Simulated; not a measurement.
## The substitutional impurity Zr_Si in Si3N4 (P6_3/m) at charge −1

One charge state (−1) of a substitutional impurity in Si3N4 (P6_3/m), run in a cell of 126 host atoms with 1 Si taken out and 1 Zr put in.

Program: an electronic-structure code. Level of theory: plane-wave PAW DFT, PBEsol; relaxation and single points of a defect supercell at fixed charge in a uniform background. Results are calculated unless marked as measured.

### 1. The structure

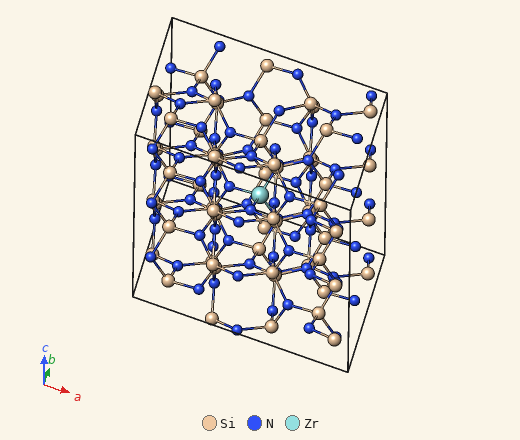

The cell as given, slightly off an axis (silicon light orange, nitrogen blue, zirconium light teal). Some periodic images of atoms are drawn too.

The cell holds 126 atoms: 53 Si, 72 N and 1 Zr. Cell: a = 13.206 Å, b = 13.206 Å, c = 8.731 Å, α = 90.0°, β = 90.0°, γ = 120.0°. It derives from Si3N4 (space group P6_3/m). Nearest the centre at fractional (0.353, 0.473, 0.583): Zr44 at 0.00 Å, N62 at 1.73 Å, N113 at 1.74 Å, N71 at 1.74 Å, N67 at 1.74 Å, Si86 at 2.91 Å, Si2 at 2.91 Å, Si56 at 3.00 Å. The cell carries charge −1.

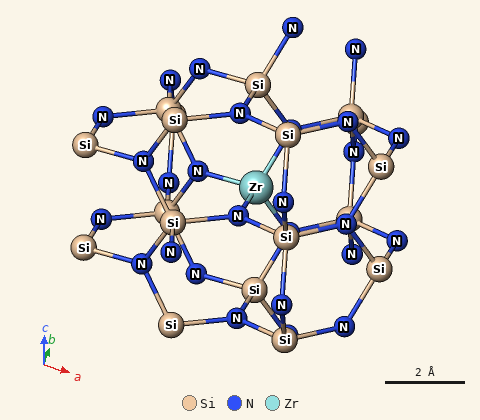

The atoms within 5 Å of the centre.

Screening for the image-charge correction: ε∞ = (4.29, 4.29, 4.37), ε0 = (8.29, 8.29, 8.25), from a response run on this crystal (DFPT, PBEsol) at that run's own cell.

The cell's shortest repeat is 8.7 Å.

The run is spin-polarised, with the moment locked to 1 μB.

### 2. Geometry, PBEsol

Random displacements of about 0.05 Å break the site symmetry at the start, so that the relaxation can reach a distorted minimum if there is one. Forces are taken at one point at (¼, ¼, ¼). The cell holds 1 electron more than the neutral one, with a uniform background that keeps it neutral on the whole. The electron count is odd, so at least one spin is unpaired; this run locks the moment at 1 μB.

Contents of qm1_M1.relax/input.yaml:

```yaml
crystal:
  lattice:
    - [11.43668588, 6.60297367, 0.0]
    - [-11.43668588, 6.60297367, 0.0]
    - [0.0, 0.0, 8.73076733]
  atoms:
    - { symbol: Si, position: [0.01950046, 0.80655545, 0.25] }
    - { symbol: Si, position: [0.3528338, 0.47322211, 0.25] }
    - { symbol: Si, position: [0.68616713, 0.13988878, 0.25] }
    - { symbol: Si, position: [0.21294502, 0.01950046, 0.08333333] }
    - { symbol: Si, position: [0.54627835, 0.68616713, 0.08333333] }
    - { symbol: Si, position: [0.87961168, 0.3528338, 0.08333333] }
    - { symbol: Si, position: [0.13988878, 0.45372165, 0.08333333] }
    - { symbol: Si, position: [0.47322211, 0.12038832, 0.08333333] }
    - { symbol: Si, position: [0.80655545, 0.78705498, 0.08333333] }
    - { symbol: Si, position: [0.19344455, 0.21294502, 0.25] }
    - { symbol: Si, position: [0.52677789, 0.87961168, 0.25] }
    - { symbol: Si, position: [0.86011122, 0.54627835, 0.25] }
    - { symbol: Si, position: [0.12038832, 0.6471662, 0.25] }
    - { symbol: Si, position: [0.45372165, 0.31383287, 0.25] }
    - { symbol: Si, position: [0.78705498, 0.98049954, 0.25] }
    - { symbol: Si, position: [0.31383287, 0.86011122, 0.08333333] }
    - { symbol: Si, position: [0.6471662, 0.52677789, 0.08333333] }
    - { symbol: Si, position: [0.98049954, 0.19344455, 0.08333333] }
    - { symbol: "N", position: [0.0, 0.66666667, 0.25] }
    - { symbol: "N", position: [0.33333333, 0.33333333, 0.25] }
    - { symbol: "N", position: [0.66666667, 0.0, 0.25] }
    - { symbol: "N", position: [0.0, 0.33333333, 0.08333333] }
    - { symbol: "N", position: [0.33333333, 0.0, 0.08333333] }
    - { symbol: "N", position: [0.66666667, 0.66666667, 0.08333333] }
    - { symbol: "N", position: [0.21345843, 0.45653274, 0.25] }
    - { symbol: "N", position: [0.54679176, 0.12319941, 0.25] }
    - { symbol: "N", position: [0.8801251, 0.78986608, 0.25] }
    - { symbol: "N", position: [0.09025902, 0.8801251, 0.08333333] }
    - { symbol: "N", position: [0.42359235, 0.54679176, 0.08333333] }
    - { symbol: "N", position: [0.75692569, 0.21345843, 0.08333333] }
    - { symbol: "N", position: [0.12319941, 0.57640765, 0.08333333] }
    - { symbol: "N", position: [0.45653274, 0.24307431, 0.08333333] }
    - { symbol: "N", position: [0.78986608, 0.90974098, 0.08333333] }
    - { symbol: "N", position: [0.21013392, 0.09025902, 0.25] }
    - { symbol: "N", position: [0.54346726, 0.75692569, 0.25] }
    - { symbol: "N", position: [0.87680059, 0.42359235, 0.25] }
    - { symbol: "N", position: [0.1198749, 0.21013392, 0.08333333] }
    - { symbol: "N", position: [0.45320824, 0.87680059, 0.08333333] }
    - { symbol: "N", position: [0.78654157, 0.54346726, 0.08333333] }
    - { symbol: "N", position: [0.24307431, 0.78654157, 0.25] }
    - { symbol: "N", position: [0.57640765, 0.45320824, 0.25] }
    - { symbol: "N", position: [0.90974098, 0.1198749, 0.25] }
    - { symbol: Si, position: [0.01950046, 0.80655545, 0.58333333] }
    - { symbol: Zr, position: [0.3528338, 0.47322211, 0.58333333] }
    - { symbol: Si, position: [0.68616713, 0.13988878, 0.58333333] }
    - { symbol: Si, position: [0.21294502, 0.01950046, 0.41666667] }
    - { symbol: Si, position: [0.54627835, 0.68616713, 0.41666667] }
    - { symbol: Si, position: [0.87961168, 0.3528338, 0.41666667] }
    - { symbol: Si, position: [0.13988878, 0.45372165, 0.41666667] }
    - { symbol: Si, position: [0.47322211, 0.12038832, 0.41666667] }
    - { symbol: Si, position: [0.80655545, 0.78705498, 0.41666667] }
    - { symbol: Si, position: [0.19344455, 0.21294502, 0.58333333] }
    - { symbol: Si, position: [0.52677789, 0.87961168, 0.58333333] }
    - { symbol: Si, position: [0.86011122, 0.54627835, 0.58333333] }
    - { symbol: Si, position: [0.12038832, 0.6471662, 0.58333333] }
    - { symbol: Si, position: [0.45372165, 0.31383287, 0.58333333] }
    - { symbol: Si, position: [0.78705498, 0.98049954, 0.58333333] }
    - { symbol: Si, position: [0.31383287, 0.86011122, 0.41666667] }
    - { symbol: Si, position: [0.6471662, 0.52677789, 0.41666667] }
    - { symbol: Si, position: [0.98049954, 0.19344455, 0.41666667] }
    - { symbol: "N", position: [0.0, 0.66666667, 0.58333333] }
    - { symbol: "N", position: [0.33333333, 0.33333333, 0.58333333] }
    - { symbol: "N", position: [0.66666667, 0.0, 0.58333333] }
    - { symbol: "N", position: [0.0, 0.33333333, 0.41666667] }
    - { symbol: "N", position: [0.33333333, 0.0, 0.41666667] }
    - { symbol: "N", position: [0.66666667, 0.66666667, 0.41666667] }
    - { symbol: "N", position: [0.21345843, 0.45653274, 0.58333333] }
    - { symbol: "N", position: [0.54679176, 0.12319941, 0.58333333] }
    - { symbol: "N", position: [0.8801251, 0.78986608, 0.58333333] }
    - { symbol: "N", position: [0.09025902, 0.8801251, 0.41666667] }
    - { symbol: "N", position: [0.42359235, 0.54679176, 0.41666667] }
    - { symbol: "N", position: [0.75692569, 0.21345843, 0.41666667] }
    - { symbol: "N", position: [0.12319941, 0.57640765, 0.41666667] }
    - { symbol: "N", position: [0.45653274, 0.24307431, 0.41666667] }
    - { symbol: "N", position: [0.78986608, 0.90974098, 0.41666667] }
    - { symbol: "N", position: [0.21013392, 0.09025902, 0.58333333] }
    - { symbol: "N", position: [0.54346726, 0.75692569, 0.58333333] }
    - { symbol: "N", position: [0.87680059, 0.42359235, 0.58333333] }
    - { symbol: "N", position: [0.1198749, 0.21013392, 0.41666667] }
    - { symbol: "N", position: [0.45320824, 0.87680059, 0.41666667] }
    - { symbol: "N", position: [0.78654157, 0.54346726, 0.41666667] }
    - { symbol: "N", position: [0.24307431, 0.78654157, 0.58333333] }
    - { symbol: "N", position: [0.57640765, 0.45320824, 0.58333333] }
    - { symbol: "N", position: [0.90974098, 0.1198749, 0.58333333] }
    - { symbol: Si, position: [0.01950046, 0.80655545, 0.91666667] }
    - { symbol: Si, position: [0.3528338, 0.47322211, 0.91666667] }
    - { symbol: Si, position: [0.68616713, 0.13988878, 0.91666667] }
    - { symbol: Si, position: [0.21294502, 0.01950046, 0.75] }
    - { symbol: Si, position: [0.54627835, 0.68616713, 0.75] }
    - { symbol: Si, position: [0.87961168, 0.3528338, 0.75] }
    - { symbol: Si, position: [0.13988878, 0.45372165, 0.75] }
    - { symbol: Si, position: [0.47322211, 0.12038832, 0.75] }
    - { symbol: Si, position: [0.80655545, 0.78705498, 0.75] }
    - { symbol: Si, position: [0.19344455, 0.21294502, 0.91666667] }
    - { symbol: Si, position: [0.52677789, 0.87961168, 0.91666667] }
    - { symbol: Si, position: [0.86011122, 0.54627835, 0.91666667] }
    - { symbol: Si, position: [0.12038832, 0.6471662, 0.91666667] }
    - { symbol: Si, position: [0.45372165, 0.31383287, 0.91666667] }
    - { symbol: Si, position: [0.78705498, 0.98049954, 0.91666667] }
    - { symbol: Si, position: [0.31383287, 0.86011122, 0.75] }
    - { symbol: Si, position: [0.6471662, 0.52677789, 0.75] }
    - { symbol: Si, position: [0.98049954, 0.19344455, 0.75] }
    - { symbol: "N", position: [0.0, 0.66666667, 0.91666667] }
    - { symbol: "N", position: [0.33333333, 0.33333333, 0.91666667] }
    - { symbol: "N", position: [0.66666667, 0.0, 0.91666667] }
    - { symbol: "N", position: [0.0, 0.33333333, 0.75] }
    - { symbol: "N", position: [0.33333333, 0.0, 0.75] }
    - { symbol: "N", position: [0.66666667, 0.66666667, 0.75] }
    - { symbol: "N", position: [0.21345843, 0.45653274, 0.91666667] }
    - { symbol: "N", position: [0.54679176, 0.12319941, 0.91666667] }
    - { symbol: "N", position: [0.8801251, 0.78986608, 0.91666667] }
    - { symbol: "N", position: [0.09025902, 0.8801251, 0.75] }
    - { symbol: "N", position: [0.42359235, 0.54679176, 0.75] }
    - { symbol: "N", position: [0.75692569, 0.21345843, 0.75] }
    - { symbol: "N", position: [0.12319941, 0.57640765, 0.75] }
    - { symbol: "N", position: [0.45653274, 0.24307431, 0.75] }
    - { symbol: "N", position: [0.78986608, 0.90974098, 0.75] }
    - { symbol: "N", position: [0.21013392, 0.09025902, 0.91666667] }
    - { symbol: "N", position: [0.54346726, 0.75692569, 0.91666667] }
    - { symbol: "N", position: [0.87680059, 0.42359235, 0.91666667] }
    - { symbol: "N", position: [0.1198749, 0.21013392, 0.75] }
    - { symbol: "N", position: [0.45320824, 0.87680059, 0.75] }
    - { symbol: "N", position: [0.78654157, 0.54346726, 0.75] }
    - { symbol: "N", position: [0.24307431, 0.78654157, 0.91666667] }
    - { symbol: "N", position: [0.57640765, 0.45320824, 0.91666667] }
    - { symbol: "N", position: [0.90974098, 0.1198749, 0.91666667] }
  host:
    repeats: [1, 1, 3]
    atoms:
      - { symbol: Si, position: [0.01950046, 0.80655545, 0.75] }
      - { symbol: Si, position: [0.3528338, 0.47322211, 0.75] }
      # ... 40 more atoms of the perfect host
total_charge: -1
basis:
  ecutwfc: 420
  xc_grid: 2
hamiltonian:
  xc: pbesol
  pseudopotentials: { kind: paw, paw: { folder: soft_1 }, xc_functional: pbe }
kpoints:
  mp_grid: { grid: [1, 1, 1], shift: [0.25, 0.25, 0.25] }
magnetization:
  spin_polarized: true
  initial_magnetization: 1
  spin_locking: { lock_magnetization: hard }
scf:
  occupations: { method: fixed }
  max_iter: 60
output:
  forces: true
  charged_corrections:
    epsilon: [4.29, 4.29, 4.37]
    static_epsilon: [8.29, 8.29, 8.25]
    defect_position: [0.352834, 0.473222, 0.583333]
relax:
  f_tol: 0.02
  max_steps: 80
  random_displacement: { amplitude: 0.05, seed: 4636 }
checkpoint:
  write: "../qm1_M1.relax.run"
  compress: false
  write_wavefunctions: true
  write_every: 100000
```

Run with:

```
$ dft run input.yaml --threads 4 --pin off --max-ram 15073MiB --backend cpu --events-out ev --progress --plain --runs-dir out
```

Numbers of over 12 decimals in the logs are rounded to 6 here.

What it wrote:

```text
[... repeated set-up lines and file paths are left out, and long positions are rounded to six places ...]
Engine: dft, x86_64-unknown-linux-gnu
Pseudopotentials: kind: paw
Pseudopotential: Si, paw, valence charge 4, recommended cutoff 420 eV (normal), soft_1/Si.paw
Pseudopotential: N, paw, valence charge 5, recommended cutoff 420 eV (normal), soft_1/N.paw
Pseudopotential: Zr, paw, valence charge 12, recommended cutoff 420 eV (normal), soft_1/Zr.paw
Functional definition: PBEsol
  exchange = pbesol_x
  correlation = pbesol_c
Crystal: 126 atoms, lattice volume = 1318.628 Å³
Basis set: ecut = 420 eV, 25805 PW (Γ), exchange–correlation on 180×180×120 points (8 copies of the dense FFT grid, shifted against one another)
Bands: 419, of which v1, the nominal top of the filled ones, is band 293 counted from 1 (292 counted from 0)
Symmetry: 1 space group operations
k-points: 1
Non-local potential: Si, projectors of the file, l = 0: 2, l = 1: 2, l = 2: 1
Non-local potential: N, projectors of the file, l = 0: 2, l = 1: 2, l = 2: 1
Non-local potential: Zr, projectors of the file, l = 0: 3, l = 1: 2, l = 2: 2, l = 3: 1
PAW form: soft (Blöchl's): semilocal exchange-correlation on the pseudo side does not see the compensation charge
PAW frozen core: Si, regenerated for the run's functional, and the local potential with it (the file was generated under x = pbe(κ = 0.804, μ = 0.219515), c = pbe(β = 0.066725))
PAW frozen core: N, regenerated for the run's functional, and the local potential with it (the file was generated under x = pbe(κ = 0.804, μ = 0.219515), c = pbe(β = 0.066725))
PAW frozen core: Zr, regenerated for the run's functional, and the local potential with it (the file was generated under x = pbe(κ = 0.804, μ = 0.219515), c = pbe(β = 0.066725))
PAW one-centre angular grid: Si, 110 points (default); XC on 64 Gauss nodes
PAW one-centre angular grid: N, 110 points (default); XC on 64 Gauss nodes
PAW one-centre angular grid: Zr, 590 points (default); XC on 64 Gauss nodes
Initial density: superposition of atomic densities (chi_scale 0.1, normalization cell, long waves kept (reshape's long-wave potential 0.42 eV rms))
Starting moments: Σ|m| = 1 μB on 126 of 126 sites
Initial wavefunctions: pseudopotential atomic-orbital guess
Functional: x = pbesol(κ = 0.804, μ = 0.123457), c = pbesol(β = 0.046)
SCF iter   1: F=—  HF=-64552.287776 eV  |F-HF|=—  |Δ(HF+E_count)|=         —  Δρ=7.42e-2 (↑7.42e-2 ↓7.36e-2)  dr2=3.32e2  dr2_m=2.31e-1  M=1.000 μB ∫|m|=1.033 μB  β_m=0.30  ethr=3.10e-3  ⟨swp⟩=6.0  Hψ=3314  notcnv=0  defer=248
preconditioner: auto → Resta (q_TF=auto, 2.383 Å⁻¹)  ε∞=3.6  [insulator: Δε(μ)=0.694 eV  Ē_g=15.196 eV  n_scr=282 (ndim 8)  ℏωp=24.6 eV  f_vac=0.009  ε∞_Penn≈3.6]
spin=Collinear: Resta preconditioning applied to the charge; magnetization (m = ρ↑ − ρ↓) channel mixes plain (no charge-response kernel on spin).
SCF iter   2: F=—  HF=-64473.879132 eV  |F-HF|=—  |Δ(HF+E_count)|=    7.84e1  Δρ=3.88e-2 (↑3.88e-2 ↓3.86e-2)  dr2=9.33e1  dr2_m=6.68e-2  M=1.000 μB ∫|m|=1.020 μB  β_m=0.45  ethr=3.10e-3  ⟨swp⟩=4.0  Hψ=1464  notcnv=0  defer=245
SCF iter   3: F=—  HF=-64448.612269 eV  |F-HF|=—  |Δ(HF+E_count)|=    2.53e1  Δρ=1.42e-2 (↑1.42e-2 ↓1.36e-2)  dr2=5.24e0  dr2_m=6.24e-2  M=1.000 μB ∫|m|=1.082 μB  β_m=0.64  ethr=3.10e-3  ⟨swp⟩=4.5  Hψ=1767  notcnv=0  defer=247
SCF iter   4: F=—  HF=-64447.956577 eV  |F-HF|=—  |Δ(HF+E_count)|=   6.56e-1  Δρ=4.83e-3 (↑4.83e-3 ↓4.36e-3)  dr2=1.47e0  dr2_m=7.63e-3  M=1.000 μB ∫|m|=1.098 μB  β_m=0.65  ethr=8.96e-4  ⟨swp⟩=4.0  Hψ=1326  notcnv=0  defer=249
SCF iter   5: F=—  HF=-64447.787605 eV  |F-HF|=—  |Δ(HF+E_count)|=   1.69e-1  Δρ=1.03e-3 (↑1.03e-3 ↓8.10e-4)  dr2=8.96e-2  dr2_m=9.84e-4  M=1.000 μB ∫|m|=1.090 μB  β_m=0.78  ethr=2.52e-4  ⟨swp⟩=4.5  Hψ=964  notcnv=0  defer=249
[...]
NSCF: frozen V_eff on 1 k-points
[...]
SCF converged after 3 iterations
Magnetization: 1.0000 μB (293.0000 up, 292.0000 down)
Absolute magnetization: 1.0692 μB (∫|ρ↑−ρ↓|, with the PAW one-centre terms)
Spin contamination: 0.0016 ħ² per cell (⟨S²⟩ above its minimum at these occupations)
Per-site moments (μB) at R_I (Å): [(0.0002017, 0.711551), (0.00543214, 0.682454), (6.984124454297814e-5, 0.709697), [... 123 left out ...]
Free energy (F): -64458.769872 eV
Harris-Foulkes:  -64458.769872 eV  (|F-HF|=1.23e-8)
Internal energy: -64458.769872 eV  (E = F + TS)
E sigma→0 (E₀):  -64458.769872 eV
Fermi energy:    11.557002 (↑ 11.557002, ↓ 8.101651) eV
--- Per-component energies (eV) ---
  E_band       = 415.570105
  E_kinetic    = 12268.224022
  E_local      = -19134.227762  (includes V_loc(G=0)·N_el)
  E_nonlocal   = 3736.126723
  E_hartree    = 6765.794491
  E_xc         = -7490.217126
  E_vxc        = -8290.001875  (∫ρ·V_xc dr)
  E_paw        = -38211.157563  (= ΣΔE_a)
  E_vpaw       = -1696.205175  (= ΣTr[D̂ρ^β])
  E_aug_tail   = 0.064696  (compensation charges beyond the density's cutoff)
  E_ewald      = -22397.238906
  E_core_change = 3.861553  (= ΣΔE_core)
  E_smearing   = -0.000000  (= −TS)
  E_closure    = -0.000000  (closes the sum)
  E_deformation_potential = -16.478158  (in the stress; not in F)
  Σ components = -64458.769872   (vs F -64458.769872, Δ=0.00e0)
--- Forces (eV/Å), atoms counted from 1 ---
  atom   1  Si     0.00173317     0.00196821    -0.00002724
  atom   2  Si     0.00305659    -0.00267481    -0.00521652
  [... 41 atoms left out ...]
  atom  44  Zr    -0.01618452    -0.00034150    -0.00213013
  [... 2 atoms left out ...]
  atom  47  Si    -0.00611325    -0.01111410     0.01229145
  [... 4 atoms left out ...]
  atom  52  Si    -0.00508258     0.00319958     0.00140052
  [... 3 atoms left out ...]
  atom  56  Si     0.00649247    -0.01052706    -0.00167567
  [... 5 atoms left out ...]
  atom  62  N     -0.00362398    -0.00252903     0.00207937
  [... 4 atoms left out ...]
  atom  67  N      0.00071700    -0.00222277    -0.00072333
  [... 3 atoms left out ...]
  atom  71  N      0.00206558    -0.00915574     0.01025872
  [... 14 atoms left out ...]
  atom  86  Si     0.00509133    -0.00167908     0.00186488
  [... 26 atoms left out ...]
  atom 113  N      0.00170491    -0.01327874    -0.00947958
  [... 13 atoms left out ...]
  max |Σ_I F_I| component: 7.11e-5 eV/Å
--- Charged-cell corrections in eV (Makov–Payne, q = -1.000 e, ε = [8.290, 8.290, 8.250]) ---
  F (periodic)     = -64458.769872  (uncorrected; the corrections below are reported, never added to it)
  E_corr1          = +0.218289  (monopole, q²α_M/2ε̄L, of the cell on which ε is isotropic)
  F Makov-Payne    = -64458.551583  (F + E_corr1; no measured alignment; for a localised charge, not one spread in a band: unchecked)
  no potential alignment in this run, which stands beside a crystal: run the host's input off dft write-host-input, and read the two finished runs by dft place-levels (neither reads a slab, a wire or a sheet, whose cell leaves a vacuum)
--- Band table (eV) ---
  k-point 0 ↑: bands = ["-38.1826", "-16.8455", "-16.6537", "-16.5300", [... 411 left out ...] "17.2353", "17.2840", "17.3022", "17.3195"]
  k-point 0 ↓: bands = ["-37.9538", "-16.6806", "-16.4314", "-16.1166", [... 411 left out ...] "17.2451", "17.2938", "17.3117", "17.3280"]
--- Relaxed structure (9 steps of the walk, 8 accepted, 0 SCFs on fresh bases) ---
  F+E_penalty+E_count = -64458.76987203 eV   max|allowed force component| = 1.806e-2 eV/Å
  atoms:
    - { symbol: Si, position: [0.018785, 0.804523, 0.248753] }
    - { symbol: Si, position: [0.350355, 0.474116, 0.242445] }
    [... 41 atoms left out ...]
    - { symbol: Zr, position: [0.378793, 0.479167, 0.583435] }
    [... 2 atoms left out ...]
    - { symbol: Si, position: [0.551476, 0.690796, 0.415475] }
    [... 4 atoms left out ...]
    - { symbol: Si, position: [0.187341, 0.201726, 0.583390] }
    [... 3 atoms left out ...]
    - { symbol: Si, position: [0.454008, 0.305366, 0.583355] }
    [... 5 atoms left out ...]
    - { symbol: N, position: [0.327995, 0.305610, 0.583341] }
    [... 4 atoms left out ...]
    - { symbol: N, position: [0.208043, 0.456956, 0.583400] }
    [... 3 atoms left out ...]
    - { symbol: N, position: [0.433861, 0.559508, 0.382394] }
    [... 14 atoms left out ...]
    - { symbol: Si, position: [0.350353, 0.474128, 0.924387] }
    [... 26 atoms left out ...]
    - { symbol: N, position: [0.433910, 0.559532, 0.784481] }
    [... 13 atoms left out ...]
```

The job ended after 6.6 min (4 threads of Intel Xeon Platinum 8259CL at 2.50GHz (Skylake/Cascade Lake), shared host; peak memory 5.7 GiB; 25 min of CPU time).

[end of part 1 of 2]

[Logs are printed without paths, hosts, clocks, repeated set-up lines and the standing remarks that a program may print on its own settings, such as how far it seeks lower states.]

[Hosts, paths, dates, database ids (printed as entryN), source tags and the programs' standing remarks are cut or masked in the printed files.]

[A defect's name tells the site on which it was built; relaxed atoms can leave that site.]

[For some hosts the program warned that the k-mesh of the response run may be too coarse for force constants and the static dielectric constant; such warnings are not shown here.]
